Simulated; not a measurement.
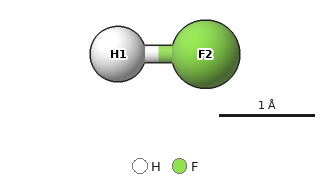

Fig. 1: The input geometry (ball-and-stick view, seen at a tilt; atoms are numbered from 1 in the order of the input). Bond lengths as drawn: F–H 0.92 Å.

Geometry relaxation of HF

The run: geometry relaxation of HF. Method and program: RKS PBE0-D4/def2-TZVP.

Figures and captions count atoms from 1; the log counts them from 0 in places.

What the program printed
```
Functional definition: PBE0
  name "PBE0"
  cite "Adamo & Barone, J. Chem. Phys. 110, 6158 (1999) doi:10.1063/1.478522"
  cite "Perdew, Burke & Ernzerhof, Phys. Rev. Lett. 77, 3865 (1996) doi:10.1103/PhysRevLett.77.3865"
  parent pbe
  parameter a = 0.25
  parameter kappa = 0.804
  parameter beta = 0.06672455060314922
  exchange = (1 - a)*pbe_x(kappa = kappa, mu = beta*pi^2/3) + a*exact_x
  correlation = pbe_c(beta = beta)
200 factors; their error is unknown
mean field evaluation 1: about -2730.4216 eV, gradient 3.2e1 eV
mean field evaluation 2: about -2729.1513 eV, gradient 4.5e1 eV
mean field evaluation 4: about -2731.7884 eV, gradient 1.2e-1 eV
mean field evaluation 8: about -2731.8011 eV, gradient 1.2e-2 eV
mean field -2731.80106546 eV, -100.3918374744 hartree, gradient 6.9e-6 eV, S^2 0.000000; 0 other end points of the search recorded, 0 dependent functions left out
the calculation of the forces begins
reference -2731.80107396 eV, -100.3918377869 hartree; 5, 5 occupied and 32, 32 virtual orbitals, 200 factors
relax step   1: F+E_penalty+E_count = -2731.80258026 eV  Δ(F+E_penalty+E_count) = +0.000e0 eV  max|allowed force component| = 2.236e-1 eV/Å  Δτ_max = 0.0000 Å  (21 SCF iters, accepted)
these checks for a lower state are left out or cut short: starts, cluster_reference, orbital_swaps, neighbouring_geometries, increment
200 factors; their error is unknown
mean field evaluation 16: about -2731.7890 eV, gradient 1.7e-4 eV
mean field -2731.80167375 eV, -100.3918598286 hartree, gradient 2.5e-5 eV, S^2 0.000000; 0 other end points of the search recorded, 0 dependent functions left out
the calculation of the forces begins
reference -2731.80168220 eV, -100.3918601392 hartree; 5, 5 occupied and 32, 32 virtual orbitals, 200 factors
relax step   2: F+E_penalty+E_count = -2731.80318735 eV  Δ(F+E_penalty+E_count) = -6.071e-4 eV  max|allowed force component| = 4.565e-2 eV/Å  Δτ_max = 0.0018 Å  (25 SCF iters, accepted)
these checks for a lower state are left out or cut short: starts, cluster_reference, orbital_swaps, neighbouring_geometries, increment
200 factors; their error is unknown
mean field -2731.80169997 eV, -100.3918607921 hartree, gradient 2.5e-5 eV, S^2 0.000000; 0 other end points of the search recorded, 0 dependent functions left out
the calculation of the forces begins
reference -2731.80170840 eV, -100.3918611022 hartree; 5, 5 occupied and 32, 32 virtual orbitals, 200 factors
relax step   3: F+E_penalty+E_count = -2731.80321326 eV  Δ(F+E_penalty+E_count) = -2.591e-5 eV  max|allowed force component| = 5.441e-4 eV/Å  Δτ_max = 0.0005 Å  (25 SCF iters, accepted)
200 factors; their error is unknown
mean field evaluation 32: about -2731.7890 eV, gradient 2.0e-5 eV
```

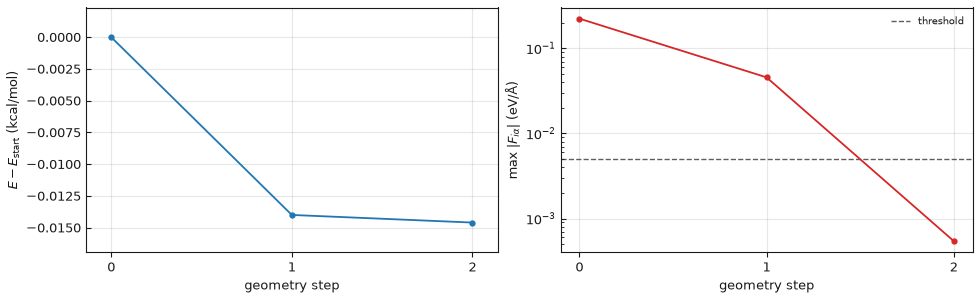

Fig. 2: Progress of the relaxation, step by step (the first geometry is step 0 here and step 1 in the log). No atom moves by more than 0.005 Å after the best rigid fit. Among the contacts that change: H1–F2 0.925 → 0.920 Å. Over 2 geometry steps the energy falls by 0.01 kcal/mol. Largest force component: 0.22 eV/Å at the start, 0.00054 eV/Å at the end. (Atoms are counted from 1 in the order of the input.)

```
mean field -2731.80169997 eV, -100.3918607921 hartree, gradient 2.5e-5 eV, S^2 0.000000; 1 other end points of the search recorded, 0 dependent functions left out
the calculation of the forces begins
reference -2731.80170840 eV, -100.3918611022 hartree; 5, 5 occupied and 32, 32 virtual orbitals, 200 factors
Total energy: -2731.80322169 eV, -100.3919167146 hartree
Atom 0 at     0.635551    -0.429018     1.849804 Å, force     0.000097     0.000544    -0.000374 eV/Å
Atom 1 at     0.502227    -1.179501     2.365050 Å, force    -0.000097    -0.000544     0.000374 eV/Å
Dipole moment:     0.058084     0.326951    -0.224469 e Å
```

Trajectory as extended XYZ (Å, eV, eV/Å), 3 frames, from step=1 to step=3
```
2
Properties=species:S:1:pos:R:3:forces:R:3 step=1 energy=-2731.80258
H     0.6359   -0.4271    1.8485   -0.0397  -0.2236   0.1535
F     0.5019   -1.1814    2.3663    0.0397   0.2236  -0.1535
2
Properties=species:S:1:pos:R:3:forces:R:3 step=2 energy=-2731.80319
H     0.6356   -0.4286    1.8495   -0.0081  -0.0457   0.0313
F     0.5022   -1.1799    2.3653    0.0081   0.0457  -0.0313
2
Properties=species:S:1:pos:R:3:forces:R:3 step=3 energy=-2731.80321
H     0.6356   -0.4290    1.8498    0.0001   0.0005  -0.0004
F     0.5022   -1.1795    2.3651   -0.0001  -0.0005   0.0004
```

This output came from the following input.

Input file
```yaml
crystal:
  periodic: [false, false, false]
  atoms:
    - {symbol: H, position_ang: [0.635885, -0.427141, 1.848515]}
    - {symbol: F, position_ang: [0.501893, -1.181378, 2.366339]}
basis:
  gaussian: {orbitals: def2-TZVP}
hamiltonian: {xc: pbe0, dispersion: d4}
relax: {f_tol: 0.005, max_steps: 200}
```

Run as:
```bash
dft run in.yaml --threads 8 --pin off --events-out ev --progress --plain --max-ram 19148MiB
```

Summary

- outcome: converged
- total energy: −2731.8032 eV
- mean-field energy: −2731.8017 eV
- dispersion energy: −0.0015 eV
- SCF solution under orbital rotations: stable
- largest force (length of the vector) at the end: 0.001 eV/Å
- dipole moment: 1.93 D
- hardware: 8 threads of Arm Neoverse V2, 23 GiB of memory available, shared host
- peak memory: 0.64 GiB

Cost: the PBE0-D4/def2-TZVP relaxation behind this (2 atoms in its input) took 0.3 s of wall time on 8 threads of Arm Neoverse V2. The machine was shared with other jobs. The program was a development build.
